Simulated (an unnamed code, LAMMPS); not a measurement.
# Relaxing amorphous 68SiO2-32P2O5 (mol %) (120 atoms)

Wanted: the relaxed structure of amorphous 68SiO2-32P2O5 (mol %) (120 atoms) and its electronic structure.

Program: the unnamed code. Level of theory: Kohn-Sham DFT, PBE, PAW (set soft_2), plane waves. Results are calculated unless marked as measured.

## 1. Set-up

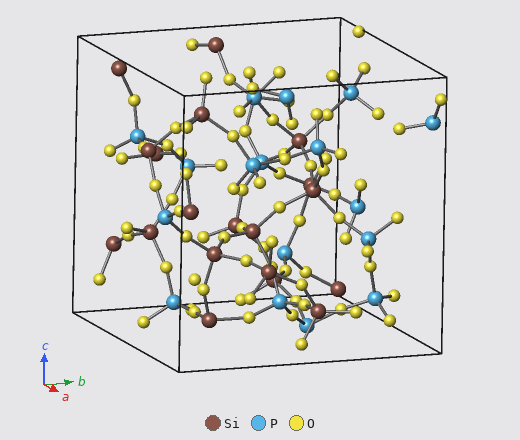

Start, viewed slightly off an axis; silicon brown, phosphorus blue, oxygen yellow. Bonds to atoms that aren't drawn are left out.

The cell holds 120 atoms: 19 Si, 18 P and 83 O. Its edges and angles: a = 12.040 Å, b = 12.040 Å, c = 12.040 Å, α = 90.0°, β = 90.0°, γ = 90.0°. 120 atoms (19 Si, 18 P, 83 O) placed at random at 2.3 g/cm³, melted at 5000 K for 10 ps at fixed volume with the Morse and Coulomb pair potential with partial charges (Pedone, Malavasi, Menziani, Cormack and Segre, J. Phys. Chem. B 110, 11780 (2006)). Quenched from 5000 K to 300 K at 50 K/ps and fixed volume, held 5 ps, then minimised at fixed cell.

What the set-up can't give: The quench rate of 50 K/ps far exceeds what a furnace or splat quench reaches, so expect more defects and frozen-in strain than in a real sample. The starting topology of bonds comes from the classical model. Sampling is at Γ alone, for a cell whose shortest periodic width is 12 Å.

## 2. Making the structure

A classical potential supplies the starting structure, since it reaches far longer times than DFT.

This step: classical MD, Morse and Coulomb pair potential with partial charges (Pedone, Malavasi, Menziani, Cormack and Segre, J. Phys. Chem. B 110, 11780 (2006)) (LAMMPS 22 Jul 2025 - Update 4).

Contents of in.lmp:

```
# melt-quench of Si19P18O83
units metal
atom_style charge
boundary p p p
region box block 0 12.0404 0 12.0404 0 12.0404
create_box 3 box
mass 1 28.0850   # Si
mass 2 30.9738   # P
mass 3 15.9990   # O
create_atoms 1 random 19 38122 NULL overlap 1.5 maxtry 2000
create_atoms 2 random 18 38129 NULL overlap 1.5 maxtry 2000
create_atoms 3 random 83 38136 NULL overlap 1.5 maxtry 2000
pair_style hybrid/overlay pedone 5.5 coul/long 8.0
pair_coeff * * coul/long
pair_coeff 1 3 pedone 0.340554 2.006700 2.100000 1   # Si-O
pair_coeff 2 3 pedone 0.831326 2.585833 1.800790 1   # P-O
pair_coeff 3 3 pedone 0.042395 1.379316 3.618701 22   # O-O
set type 1 charge 2.4
set type 2 charge 3
set type 3 charge -1.2
kspace_style pppm 1.0e-4
neigh_modify delay 0 every 1 check yes
thermo_style custom step time temp pe press density
thermo_modify norm yes
timestep 0.002
thermo 100
min_style cg
minimize 1e-4 1e-4 200 2000
reset_timestep 0
velocity all create 5000 38123 mom yes dist gaussian
fix lim all nve/limit 0.05
fix lan all langevin 5000 5000 0.2 38124 zero yes
thermo 500
run 1000 post no
# [... 10 lines left out ...]
thermo 1250
fix md all nvt temp 300 300 0.2
run 2500 post no
unfix md
thermo 100
min_style cg
minimize 0 1e-3 2000 20000
write_dump all custom glass.dump id type xs ys zs modify sort id
```

Run with:

```sh
lmp -in in.lmp -log none -nocite
```

Numbers of over 12 decimals in the logs are rounded to 6 here.

The log of the run:

```text
LAMMPS (22 Jul 2025 - Update 4)
Created orthogonal box = (0 0 0) to (12.0404 12.0404 12.0404)
Created 19 atoms
Created 18 atoms
Created 83 atoms
PPPM initialization ...
  G vector (1/distance) = 0.39356728
  grid = 15 15 15
  estimated relative force accuracy = 4.2261102e-05
   Step          Time           Temp          PotEng         Press         Density
         0   0              0              0.088550471    629287.01      2.3012989
       100   0.2            0             -20.124262     -22323.442      2.3012989
       105   0.21           0             -20.138679     -20998.998      2.3012989
Minimization stats:
  Stopping criterion = energy tolerance
  Energy initial, next-to-last, final =
    0.0885504713228983  -20.1367004657128  -20.1386792385545
  Force two-norm initial, final = 459.06934 5.5356911
  Iterations, force evaluations = 105 147
   Step          Time           Temp          PotEng         Press         Density
         0   0              5000          -20.138679      26063.823      2.3012989
       500   1              1943.0933     -20.064598      13731.65       2.3012989
      1000   2              2113.7469     -20.121187      9649.542       2.3012989
[... 2 lines left out ...]
      1666   3.332          5175.9957     -19.511754      9606.1945      2.3012989
      2499   4.998          5078.4971     -19.56868       65977.875      2.3012989
      3332   6.664          4963.8718     -19.668788      12456.025      2.3012989
      4165   8.33           5209.0686     -19.661042      24489.716      2.3012989
      4998   9.996          5704.6047     -19.598563      35522.279      2.3012989
[... 2 lines left out ...]
   Step          Time           Temp          PotEng         Press         Density
[... 12 lines left out ...]
   Step          Time           Temp          PotEng         Press         Density
[... 2 lines left out ...]
     55000   110            302.42405     -20.412291     -6878.5427      2.3012989
     55500   111            278.42576     -20.413543     -3713.3251      2.3012989
   Step          Time           Temp          PotEng         Press         Density
     55500   111            278.42576     -20.413543     -3713.3251      2.3012989
     55533   111.066        278.42576     -20.454155     -14610.759      2.3012989
Minimization stats:
  Stopping criterion = linesearch alpha is zero
  Energy initial, next-to-last, final =
     -20.4135427628891  -20.4541554020234  -20.4541554020234
  Force two-norm initial, final = 19.341498 0.47009583
  Iterations, force evaluations = 33 99
```

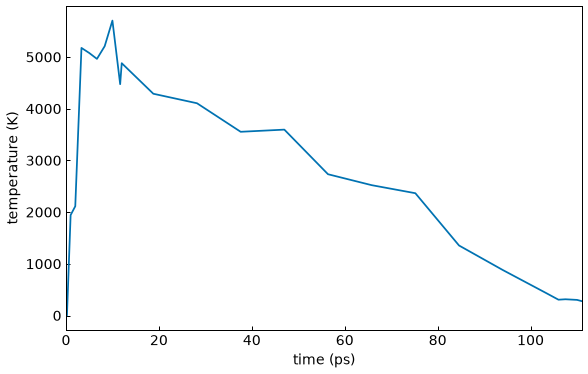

Temperature against time.

## 3. Single point at the start

The forces at the start show how far the geometry lies from a minimum of this functional.

Contents of input.yaml:

```yaml
crystal:
  lattice:
    - [12.0404, 0.0, 0.0]
    - [0.0, 12.0404, 0.0]
    - [0.0, 0.0, 12.0404]
  atoms:
    - { symbol: Si, position: [0.64473, 0.25755, 0.09451] }
    - { symbol: Si, position: [0.62544, 0.65256, 0.53406] }
    - { symbol: Si, position: [0.94179, 0.35933, 0.3261] }
    - { symbol: Si, position: [0.10805, 0.85582, 0.42611] }
    - { symbol: Si, position: [0.92606, 0.55716, 0.16777] }
    - { symbol: Si, position: [0.24338, 0.42713, 0.99185] }
    - { symbol: Si, position: [0.02896, 0.29361, 0.56137] }
    - { symbol: Si, position: [0.55216, 0.4546, 0.3826] }
    - { symbol: Si, position: [0.57534, 0.0422, 0.70787] }
    - { symbol: Si, position: [0.40022, 0.68786, 0.66115] }
    - { symbol: Si, position: [0.2837, 0.17473, 0.34046] }
    - { symbol: Si, position: [0.0589, 0.98699, 0.0309] }
    - { symbol: Si, position: [0.73291, 0.17785, 0.86378] }
    - { symbol: Si, position: [0.28747, 0.64717, 0.13701] }
    - { symbol: Si, position: [0.69989, 0.24993, 0.34602] }
    - { symbol: Si, position: [0.0321, 0.13825, 0.24633] }
    - { symbol: Si, position: [0.30595, 0.03372, 0.94734] }
    - { symbol: Si, position: [0.99094, 0.03758, 0.57537] }
    - { symbol: Si, position: [0.28934, 0.49741, 0.34413] }
    - { symbol: P, position: [0.80984, 0.34607, 0.68428] }
    - { symbol: P, position: [0.51998, 0.68122, 0.01965] }
    - { symbol: P, position: [0.32061, 0.10343, 0.69976] }
    - { symbol: P, position: [0.27932, 0.31302, 0.5681] }
    - { symbol: P, position: [0.72969, 0.82379, 0.3682] }
    - { symbol: P, position: [0.46562, 0.85489, 0.83766] }
    - { symbol: P, position: [0.36088, 0.93152, 0.39806] }
    - { symbol: P, position: [0.79212, 0.59883, 0.72854] }
    - { symbol: P, position: [0.3821, 0.22895, 0.10445] }
    - { symbol: P, position: [0.43543, 0.49765, 0.83856] }
    - { symbol: P, position: [0.7364, 0.04471, 0.50071] }
    - { symbol: P, position: [0.67116, 0.51468, 0.1492] }
    - { symbol: P, position: [0.17936, 0.63556, 0.53944] }
    - { symbol: P, position: [0.04411, 0.65893, 0.7449] }
    - { symbol: P, position: [0.64789, 0.8877, 0.13161] }
    - { symbol: P, position: [0.91014, 0.98708, 0.81682] }
    - { symbol: P, position: [0.06772, 0.77691, 0.17707] }
    - { symbol: P, position: [0.98936, 0.39524, 0.96788] }
    - { symbol: O, position: [0.4362, 0.91052, 0.49499] }
    - { symbol: O, position: [0.9391, 0.28513, 0.99536] }
    - { symbol: O, position: [0.67955, 0.21888, 0.21526] }
    - { symbol: O, position: [0.03902, 0.93813, 0.50206] }
    - { symbol: O, position: [0.31351, 0.32509, 0.05593] }
    - { symbol: O, position: [0.69254, 0.20774, 0.98521] }
    - { symbol: O, position: [0.29861, 0.6025, 0.26058] }
    - { symbol: O, position: [0.55204, 0.92403, 0.77672] }
    - { symbol: O, position: [0.94564, 0.4354, 0.85876] }
    - { symbol: O, position: [0.77504, 0.28141, 0.78732] }
    - { symbol: O, position: [0.21399, 0.55052, 0.45243] }
    - { symbol: O, position: [0.35406, 0.12639, 0.03342] }
    - { symbol: O, position: [0.59458, 0.32922, 0.37895] }
    - { symbol: O, position: [0.09797, 0.61619, 0.84763] }
    - { symbol: O, position: [0.60233, 0.53485, 0.47559] }
    - { symbol: O, position: [0.74332, 0.30082, 0.58871] }
    - { symbol: O, position: [0.80974, 0.32721, 0.34044] }
    - { symbol: O, position: [0.47759, 0.57461, 0.93386] }
    - { symbol: O, position: [0.35111, 0.2098, 0.22576] }
    - { symbol: O, position: [0.51692, 0.40988, 0.81197] }
    - { symbol: O, position: [0.44502, 0.07765, 0.68764] }
    - { symbol: O, position: [0.85295, 0.05276, 0.54817] }
    - { symbol: O, position: [0.35002, 0.41196, 0.58135] }
    - { symbol: O, position: [0.72665, 0.64845, 0.62824] }
    - { symbol: O, position: [0.50914, 0.76453, 0.91484] }
    - { symbol: O, position: [0.40846, 0.58156, 0.7466] }
    - { symbol: O, position: [0.82797, 0.08287, 0.84303] }
    - { symbol: O, position: [0.78853, 0.56073, 0.1607] }
    - { symbol: O, position: [0.57619, 0.9882, 0.11915] }
    - { symbol: O, position: [0.94994, 0.48203, 0.27427] }
    - { symbol: O, position: [0.62779, 0.12364, 0.79571] }
    - { symbol: O, position: [0.67548, 0.85506, 0.25612] }
    - { symbol: O, position: [0.94879, 0.0745, 0.31976] }
    - { symbol: O, position: [0.16056, 0.141, 0.30432] }
    - { symbol: O, position: [0.59901, 0.59303, 0.08059] }
    - { symbol: O, position: [0.28846, 0.67733, 0.5906] }
    - { symbol: O, position: [0.51363, 0.68679, 0.59521] }
    - { symbol: O, position: [0.97709, 0.02312, 0.71247] }
    - { symbol: O, position: [0.34797, 0.05832, 0.37753] }
    - { symbol: O, position: [0.32562, 0.44803, 0.88362] }
    - { symbol: O, position: [0.40489, 0.68565, 0.08248] }
    [... 36 atom lines left out ...]
    - { symbol: O, position: [0.67315, 0.39748, 0.10092] }
    - { symbol: O, position: [0.29609, 0.09799, 0.82509] }
    - { symbol: O, position: [0.42132, 0.46874, 0.36522] }
    - { symbol: O, position: [0.91676, 0.63527, 0.72937] }
    - { symbol: O, position: [0.9949, 0.26769, 0.24767] }
    - { symbol: O, position: [0.23912, 0.89317, 0.41864] }
kpoints:
  mp_grid: { grid: [1, 1, 1] }
hamiltonian:
  xc: pbe
scf:
  occupations: { method: fermi_dirac, width: 0.025 }
output:
  forces: true
```

Run with:

```sh
dft run input.yaml --threads 4 --pin off --max-ram 8192MiB --backend cpu --events-out ev --progress --plain --runs-dir out
```

The log of the run:

```text
Engine: dft, x86_64-unknown-linux-gnu
Pseudopotentials: kind: paw
Pseudopotential: Si, paw, valence charge 4, recommended cutoff 420 eV (normal), Si.paw
Pseudopotential: P, paw, valence charge 5, recommended cutoff 420 eV (normal), P.paw
Pseudopotential: O, paw, valence charge 6, recommended cutoff 420 eV (normal), O.paw
[... 5 lines on functional and potentials left out ...]
Crystal: 120 atoms, lattice volume = 1745.512 Å³
Basis set: ecut = 420 eV, 34049 PW (Γ), exchange–correlation on 162×162×162 points (8 copies of the dense FFT grid, shifted against one another)
Bands: 452, of which v1, the nominal top of the filled ones, is band 332 counted from 1 (331 counted from 0)
Symmetry: 1 space group operations
Space group: P1 (ITA 1), of the structure as read, at distance tolerance 1.2e-4 Å
k-points: 1
[... 7 lines on functional and potentials left out ...]
Initial density: superposition of atomic densities (neutral atoms: chi_scale 0, normalization atom), corrected by the library's trained network
Initial wavefunctions: pseudopotential atomic-orbital guess
Functional: x = pbe(κ = 0.804, μ = 0.219515), c = pbe(β = 0.066725)
SCF iter   1: F=—  HF=-72837.221788 eV  |F-HF|=—  |Δ(HF+E_count)|=         —  Δρ=8.66e-3  dr2=2.15e0  ethr=1.77e-3  ⟨swp⟩=7.0  Hψ=2392  notcnv=0  defer=98
preconditioner: auto → Resta (q_TF=auto, 2.322 Å⁻¹)  ε∞=2.9  [insulator: Δε(μ)=2.258 eV  Ē_g=16.497 eV  σ=0.025 eV  W_gap=1.00  n_scr=364 (ndim 8)  ℏωp=22.9 eV  f_vac=0.230  D(μ)=0.00/eV (n_scr^D=0)  ε∞_Penn≈2.9]
SCF iter   2: F=—  HF=-72836.630448 eV  |F-HF|=—  |Δ(HF+E_count)|=   5.91e-1  Δρ=4.65e-3  dr2=4.48e-1  ethr=3.23e-4  ⟨swp⟩=3.0  Hψ=791  notcnv=0  defer=114
SCF iter   3: F=—  HF=-72836.500763 eV  |F-HF|=—  |Δ(HF+E_count)|=   1.30e-1  Δρ=1.79e-3  dr2=1.60e-1  ethr=6.75e-5  ⟨swp⟩=3.0  Hψ=733  notcnv=0  defer=47
automatic band count: iteration 3 solves 385 bands in place of 452: the levels show a gap, and the empty bands left out lie too high to hold charge; the band table lists the bands solved (type scf.n_extra_bands for more)
SCF iter   4: F=—  HF=-72836.434374 eV  |F-HF|=—  |Δ(HF+E_count)|=   6.64e-2  Δρ=9.21e-4  dr2=1.57e-2  ethr=2.41e-5  ⟨swp⟩=4.0  Hψ=640  notcnv=0  defer=47
SCF iter   5: F=—  HF=-72836.432155 eV  |F-HF|=—  |Δ(HF+E_count)|=   2.22e-3  Δρ=5.06e-4  dr2=3.85e-3  ethr=2.37e-6  ⟨swp⟩=3.0  Hψ=770  notcnv=0  defer=47
SCF iter   6: F=—  HF=-72836.431687 eV  |F-HF|=—  |Δ(HF+E_count)|=   4.68e-4  Δρ=1.53e-4  dr2=3.33e-4  ethr=5.79e-7  ⟨swp⟩=3.0  Hψ=623  notcnv=0  defer=47
SCF iter   7: F=—  HF=-72836.431790 eV  |F-HF|=—  |Δ(HF+E_count)|=   1.03e-4  Δρ=6.85e-5  dr2=6.77e-5  ethr=5.02e-8  ⟨swp⟩=3.0  Hψ=679  notcnv=0  defer=47
SCF iter   8: F=—  HF=-72836.436145 eV  |F-HF|=—  |Δ(HF+E_count)|=   4.36e-3  Δρ=1.94e-5  dr2=6.13e-6  ethr=1.02e-8  ⟨swp⟩=3.0  Hψ=618  notcnv=0  defer=47
SCF iter   9: F=—  HF=-72836.436150 eV  |F-HF|=—  |Δ(HF+E_count)|=   4.78e-6  Δρ=9.64e-6  dr2=1.38e-6  ethr=9.23e-10  ⟨swp⟩=3.0  Hψ=642  notcnv=0  defer=47
SCF iter  10: F=—  HF=-72836.436150 eV  |F-HF|=—  |Δ(HF+E_count)|=   8.23e-8  Δρ=4.08e-6  dr2=2.45e-7  ethr=2.07e-10  ⟨swp⟩=3.0  Hψ=694  notcnv=0  defer=47
SCF iter  11: F=-72836.436150 eV  HF=-72836.436150 eV  |F-HF|=1.44e-8  |Δ(HF+E_count)|=   3.86e-8  Δρ=1.13e-6  dr2=2.34e-8  ethr=1.51e-11  ⟨swp⟩=6.0  Hψ=1450  notcnv=0
SCF 1 converged in 11 iterations: F = -72836.436150 eV  dr2 = 2.34e-8
  greatest PAW one-centre occupation: 0.876 electrons in one spin orbital (limit 2), on the O atom at site 59 (counted from 0), in its partial waves of l = 0
SCF converged after 11 iterations
Free energy (F): -72836.436150 eV
Harris-Foulkes:  -72836.436150 eV  (|F-HF|=1.44e-8)
Internal energy: -72836.436150 eV  (E = F + TS)
E sigma→0 (E₀):  -72836.436150 eV
Entropy (-TS):   -0.000000 eV (-0.000 meV/atom)
Fermi energy:    4.767724 eV
--- Per-component energies (eV) ---
  E_band       = -4123.219743
  E_kinetic    = 17047.387695
  E_local      = -50536.985607  (includes V_loc(G=0)·N_el)
  E_nonlocal   = 4982.765897
  E_hartree    = 18738.905013
  E_xc         = -8318.473105
  E_vxc        = -9849.646785  (∫ρ·V_xc dr)
  E_paw        = -33192.163270  (= ΣΔE_a)
  E_vpaw       = -3244.773140  (= ΣTr[D̂ρ^β])
  E_aug_tail   = 0.212704  (compensation charges beyond the density's cutoff)
  E_ewald      = -21558.085477
  E_smearing   = -0.000000  (= −TS)
  E_closure    = -0.000000  (closes the sum)
  Σ components = -72836.436150   (vs F -72836.436150, Δ=0.00e0)
--- Forces (eV/Å), atoms counted from 1 ---
  atom   1  Si    -0.80557592     1.65971077     1.84398107
  atom   2  Si     1.25787085    -0.23691656     0.11799112
  atom   3  Si    -0.47194416    -2.04688314    -0.33087561
  atom   4  Si     3.46055771     0.14617972    -0.29026802
  atom   5  Si     0.31375300    -3.18031999    -1.71911845
  atom   6  Si     0.29524044     0.78159410    -0.19849066
  atom   7  Si    -0.55826003    -0.48156648    -0.06075766
  atom   8  Si    -0.36711000     0.77304494    -1.31168737
  atom   9  Si    -1.58223639     0.50273912     0.65490015
  atom  10  Si     0.50425877    -1.30987250     1.35782190
  atom  11  Si    -1.29939509    -1.79187284     1.14037617
  atom  12  Si     0.65868581     1.63085506     0.74518014
  atom  13  Si     1.55147521    -0.86739845    -2.45589012
  atom  14  Si     0.06264934    -2.59722543     0.42596519
[...]
atom 119  O      0.52362716     1.17185212    -1.38450751
  atom 120  O     -3.94234007    -0.64812522     0.94996217
  max |Σ_I F_I| component: 3.26e-5 eV/Å
```

Run time: 15 s. Hardware: 4 threads of Intel Xeon Platinum 8488C (Sapphire Rapids), shared host; peak memory 2.4 GiB.

Read from the output:

| Property | Result |
| --- | --- |
| free energy | -72836.4361 eV |
| free energy per atom | -606.9703 eV/atom |
| SCF cycles | 11 |
| r.m.s. force component | 1.264 eV/Å |
| longest force | 5.922 eV/Å |
| Fermi energy | 4.768 eV |

The r.m.s. force component of 1.3 eV/Å sets the starting point.

Neighbours are counted within 2.08 Å (O-Si), 2.08 Å (O-P).

Length of the force by element and coordination:

| element | coordination | atoms | mean length of the force (eV/Å) | spread | least | most |
| --- | --- | --- | --- | --- | --- | --- |
| O | all | 83 | 1.50 | 0.925 | 0.277 | 4.50 |
| O | 1 | 17 | 0.988 | 0.432 | 0.349 | 1.94 |
| O | 2 | 66 | 1.63 | 0.971 | 0.277 | 4.50 |
| P | all | 18 | 3.10 | 1.66 | 0.613 | 5.92 |
| P | 4 | 17 | 3.19 | 1.67 | 0.613 | 5.92 |
| P | 5 | 1 | 1.68 | 0 | 1.68 | 1.68 |
| Si | all | 19 | 2.07 | 0.817 | 0.740 | 3.63 |

(Part 1 of 4 ends here.)

[Logs are printed without paths, hosts, clocks, repeated set-up lines and the standing remarks that a program may print on its own settings, such as how far it seeks lower states.]

[Hosts, paths, dates, database ids (printed as entryN), source tags and the programs' standing remarks are cut or masked in the printed files.]
